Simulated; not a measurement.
# CH (doublet): wave-function methods side by side, 6-31G*, part 2 of 2

Gaussian basis; 6-31G*, core rule «outside noble gas», up to 1 orbitals frozen.

**13. CASSCF and NEVPT2, 5 electrons in 5 orbitals**

in.yaml reads:

```yaml
crystal:
  periodic: [false, false, false]
  atoms:
    - {symbol: C, position_ang: [0.000000, 0.000000, 0.000000]}
    - {symbol: H, position_ang: [0.000000, 0.000000, 1.120520]}
basis:
  gaussian: {orbitals: "6-31G*"}
magnetization: {spin_polarized: false, initial_magnetization: 1}
correlation: {method: sc_nevpt2, electrons: outside_noble_gas, active_space: {window: {electrons: 5, orbitals: 5}, shells: [{species: C, l: s, shell: 2}, {species: C, l: p, shell: 2}, {species: H, l: s, shell: 1}]}}
```

Command:

```console
> dft run in.yaml --threads 1 --pin off --events-out ev --progress --plain --max-ram 2816MiB --backend cpu
```

What it wrote:

```text
Functional definition: HF
  name "HF"
  cite "Fock, Z. Phys. 61, 126 (1930) doi:10.1007/BF01340294"
  parent pbe
  exchange = exact_x
  correlation = 0
276 factors; integrals over basis functions are off by at most 4.5e-8 eV
mean field evaluation 1: about -1040.8154 eV, gradient 8.1e0 eV
mean field evaluation 2: about -1040.8155 eV, gradient 8.1e0 eV
mean field evaluation 4: about -1041.1409 eV, gradient 5.4e-1 eV
mean field evaluation 8: about -1041.1425 eV, gradient 1.2e-4 eV
mean field evaluation 16: about -1041.1425 eV, gradient 2.4e-6 eV
mean field -1041.14251808 eV, -38.2612818276 hartree, gradient 1.3e-6 eV, S^2 0.750000; 2 other end points of the search recorded, 0 dependent functions left out
reference -1041.14251808 eV, -38.2612818276 hartree; 4, 3 occupied and 13, 14 virtual orbitals, 276 factors
state -1042.27972082 eV, -38.3030732577 hartree
state -1042.27972082 eV, -38.3030732577 hartree; corrected -1043.56410970 eV, -38.3502736783 hartree
Total energy: -1043.56410970 eV, -38.3502736783 hartree
Checks for a lower state left out: starts, orbital_swaps
```

Wall time 0.18 s (1 thread of AMD EPYC 7R13, shared host).

From the report: 24 determinants; active occupations 1.98, 1.93, 1.00, 0.07, 0.02.

**14. Full CI**

in.yaml reads:

```yaml
crystal:
  periodic: [false, false, false]
  atoms:
    - {symbol: C, position_ang: [0.000000, 0.000000, 0.000000]}
    - {symbol: H, position_ang: [0.000000, 0.000000, 1.120520]}
basis:
  gaussian: {orbitals: "6-31G*"}
magnetization: {spin_polarized: false, initial_magnetization: 1}
correlation: {method: fci, electrons: outside_noble_gas}
```

Same command.

What it wrote:

```text
Functional definition: HF
  name "HF"
  cite "Fock, Z. Phys. 61, 126 (1930) doi:10.1007/BF01340294"
  parent pbe
  exchange = exact_x
  correlation = 0
276 factors; integrals over basis functions are off by at most 4.5e-8 eV
mean field evaluation 1: about -1040.8154 eV, gradient 8.1e0 eV
mean field evaluation 2: about -1040.8155 eV, gradient 8.1e0 eV
mean field evaluation 4: about -1041.1409 eV, gradient 5.4e-1 eV
mean field evaluation 8: about -1041.1425 eV, gradient 1.2e-4 eV
mean field evaluation 16: about -1041.1425 eV, gradient 2.4e-6 eV
mean field -1041.14251808 eV, -38.2612818276 hartree, gradient 1.3e-6 eV, S^2 0.750000; 2 other end points of the search recorded, 0 dependent functions left out
mean field evaluation 32: about -1041.3014 eV, gradient 5.6e-1 eV
1 core orbitals not correlated: weight in the atoms' cores, before any rotation towards them, 1.000 or more for the frozen orbitals, at most 0.000 for the correlated occupied ones
reference -1041.14251808 eV, -38.2612818276 hartree; 3, 2 occupied and 13, 14 virtual orbitals, 276 factors
state -1043.94879976 eV, -38.3644107774 hartree
Total energy: -1043.94879976 eV, -38.3644107774 hartree
```

Wall time 0.45 s (1 thread of AMD EPYC 7R13, shared host).

From the report: 16,800 determinants, symmetry B1.

**15. Natural occupations**

Natural occupations of the FCI state about the gap (report; correlated orbitals 1 to 10): 1.965, 1.921, 0.992, 0.059, 0.028, 0.009, 0.007, 0.006, 0.003, 0.003. The count of effectively unpaired electrons, Σ n²(2 − n)², is 1.04; a single determinant of this spin has 1.

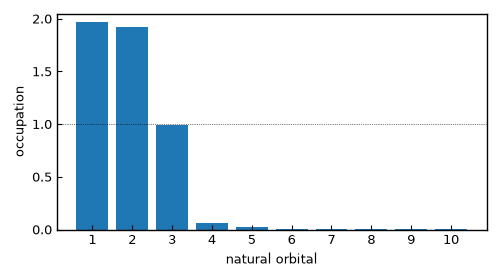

Natural occupations of the FCI state.

**16. The ladder**

The yardstick is full CI for this spin, exact in this basis with these frozen cores. Rows without a time come out of other runs: HF, MP2 and CCSD of CCSD(T), CCSDT of CCSDT(Q), CASSCF and MRCISD of the multireference runs.

Differences are taken before rounding.

| method | energy from the lowest RHF (meV) | from FCI (meV) | time |
| --- | --- | --- | --- |
| RHF | 0.0 | +2806.3 |  |
| UHF | -181.5 | +2624.8 |  |
| RMP2 | -2107.0 | +699.3 |  |
| UMP2 | -2015.5 | +790.7 |  |
| CISD | -2687.1 | +119.1 | 0.15 s |
| RCCSD | -2745.5 | +60.8 |  |
| UCCSD | -2738.5 | +67.8 |  |
| RCCSD(T) | -2793.0 | +13.3 | 0.24 s |
| UCCSD(T) | -2786.3 | +19.9 | 0.39 s |
| BCCD(T) | -2792.7 | +13.6 | 0.34 s |
| RCCSDT | -2805.2 | +1.1 |  |
| UCCSDT | -2805.5 | +0.8 |  |
| CISDTQ | -2805.4 | +0.9 | 0.46 s |
| RCCSDT(Q) | -2806.2 | +0.1 | 1.2 s |
| UCCSDT(Q) | -2806.6 | -0.3 | 1.5 s |
| RCCSDTQ | -2806.4 | -0.1 | 4.1 s |
| UCCSDTQ | -2806.7 | -0.4 | 6.5 s |
| CASSCF valence | -1137.2 | +1669.1 |  |
| NEVPT2 valence | -2421.6 | +384.7 | 0.18 s |
| MRCISD valence | -2763.8 | +42.5 |  |
| MRCISD+Q valence | -2802.3 | +4.0 | 0.33 s |
| FCI | -2806.3 | 0 | 0.45 s |

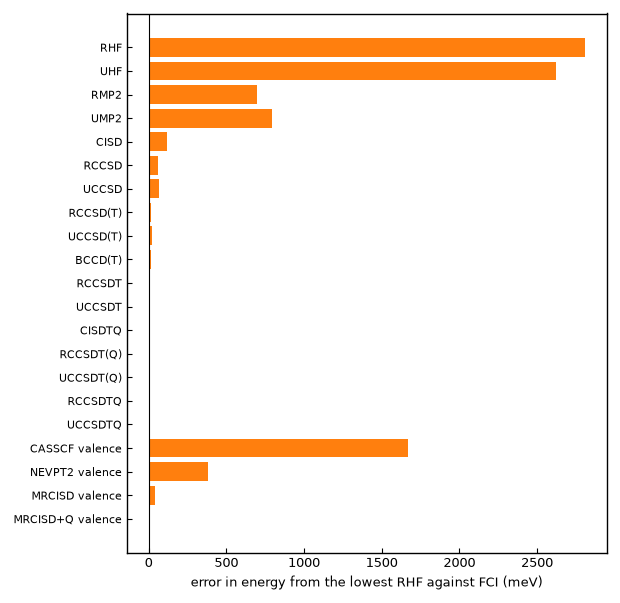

Error of each method against FCI.

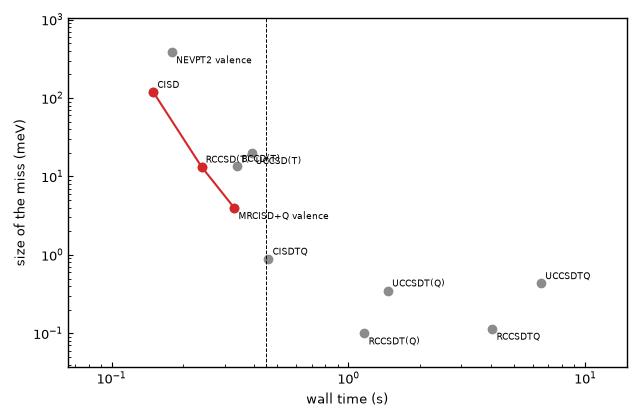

Accuracy for the time spent; red marks the levels that beat every quicker one drawn (of those quicker than the yardstick), and the dashed line is the time of FCI. Misses under 0.1 meV are drawn at that value. Times are from a shared host. Runs this short are mostly start-up, so their order is noise.

**17. Outcome**

What follows sums up all 2 parts.

| quantity | value |
| --- | --- |
| FCI below the RHF energy | -2.8063 eV |
| RMP2 from FCI | +699.3 meV |
| UMP2 from FCI | +790.7 meV |
| RCCSD from FCI | +60.8 meV |
| RCCSD(T) from FCI | +13.3 meV |
| UCCSD(T) from FCI | +19.9 meV |
| RCCSDT(Q) from FCI | +0.1 meV |
| UCCSDT(Q) from FCI | -0.3 meV |
| NEVPT2 valence from FCI | +384.7 meV |
| MRCISD+Q valence from FCI | +4.0 meV |
| levels within 1 kcal/mol (43 meV) | RCCSD(T), UCCSD(T), BCCD(T), RCCSDT, UCCSDT, CISDTQ, RCCSDT(Q), UCCSDT(Q), RCCSDTQ, UCCSDTQ, MRCISD valence, MRCISD+Q valence |
| T1 diagnostic | 0.015 |
| effectively unpaired electrons | 1.04 |

What this shows: RCCSD(T) misses by +13.3 meV, 0.5 % of the correlation energy. One determinant dominates. Of the multireference levels listed MRCISD+Q valence comes nearest in total energy (+4.0 meV), which doesn't show that its space is the better one. These misses are within one basis, not against nature; the frozen cores of restricted and unrestricted runs differ, which can shift their rows.
